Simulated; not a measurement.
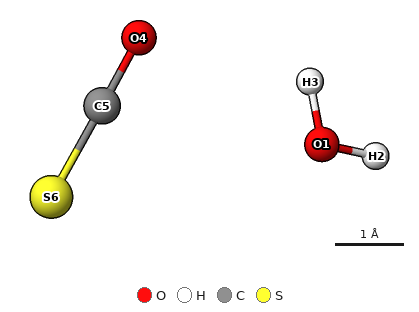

Fig. 1: The structure (ball-and-stick view, seen at a tilt; atoms are numbered from 1 in the order of the input). Bond lengths as drawn: C–O 1.15 Å, C–S 1.55 Å and H–O 0.96 Å.

# Single-point calculation, with input and output: CH$_{2}$O$_{2}$S

CH$_{2}$O$_{2}$S, computed with RHF-CCSD(T), frozen core/def2-TZVPPD.

The geometry: rigid move from PBE0-D4/def2-TZVP.

**Input file**
```yaml
crystal:
  periodic: [false, false, false]
  atoms:
    - {symbol: O, position_ang: [-0.087013, -0.260577, -1.514125]}
    - {symbol: H, position_ang: [-0.554431, 0.020063, -2.303432]}
    - {symbol: H, position_ang: [0.466525, 0.484337, -1.267515]}
    - {symbol: O, position_ang: [0.801041, 0.821033, 1.317809]}
    - {symbol: C, position_ang: [0.138711, 0.003237, 1.792784]}
    - {symbol: S, position_ang: [-0.748515, -1.090944, 2.448972]}
basis:
  gaussian: {orbitals: "def2-TZVPPD.json"}
correlation: {method: ccsd_t}
```

Run as:
```bash
dft run in.yaml --threads 4 --pin off --events-out ev --progress --plain --max-ram 9574MiB
```

**Output**
```
Functional definition: HF
  name "HF"
  cite "Fock, Z. Phys. 61, 126 (1930) doi:10.1007/BF01340294"
  parent pbe
  exchange = exact_x
  correlation = 0
1206 factors; integrals over basis functions are off by at most 6.3e-4 eV
mean field evaluation 1: about -15953.2446 eV, gradient 4.4e1 eV
mean field evaluation 2: about -15953.3991 eV, gradient 4.4e1 eV
mean field evaluation 4: about -15956.8650 eV, gradient 3.9e0 eV
mean field evaluation 8: about -15956.9121 eV, gradient 3.9e-1 eV
mean field evaluation 16: about -15953.2446 eV, gradient 4.4e1 eV
mean field -15956.91266421 eV, -586.4057244258 hartree, gradient 1.8e-6 eV, S^2 0.000000; 0 other end points of the search recorded, 0 dependent functions left out
8 core orbitals not correlated: weight in the atoms' cores, before any rotation towards them, 1.000 or more for the frozen orbitals, at most 0.000 for the correlated occupied ones
reference -15956.91266421 eV, -586.4057244258 hartree; 12, 12 occupied and 182, 182 virtual orbitals, 1206 factors
second order -22.07302195 eV of doubles, -0.00000000 eV of singles
cycle   1  -21.53605197 eV  change    5.4e-1 eV  update   1.3e-1
cycle   2  -22.15822422 eV  change   -6.2e-1 eV  update   4.6e-2
cycle   3  -22.31949465 eV  change   -1.6e-1 eV  update   1.9e-2
cycle   4  -22.30205778 eV  change    1.7e-2 eV  update   4.9e-3
cycle   5  -22.29858202 eV  change    3.5e-3 eV  update   1.8e-3
cycle   6  -22.29924622 eV  change   -6.6e-4 eV  update   7.1e-4
cycle   7  -22.29887737 eV  change    3.7e-4 eV  update   1.9e-4
cycle   8  -22.29873703 eV  change    1.4e-4 eV  update   8.2e-5
cycle   9  -22.29876598 eV  change   -2.9e-5 eV  update   2.7e-5
perturbative correction -1.08303060 eV, -0.0398006404 hartree
Total energy: -15980.29446078 eV, -587.2649896012 hartree
```

**Results in brief**

| quantity | value |
| --- | --- |
| outcome | converged |
| total energy | −15980.2945 eV |
| mean-field energy | −15956.9127 eV |
| CCSD correlation | −22.2988 eV |
| (T) correction | −1.0830 eV |
| T1 diagnostic | 0.017 |
| SCF solution under orbital rotations | stable |
| hardware | 4 threads of Arm Neoverse V2, 23 GiB of memory available, shared host |
| wall time | 28 s (CPU time 1.8 min) |
| peak memory | 2.6 GiB |
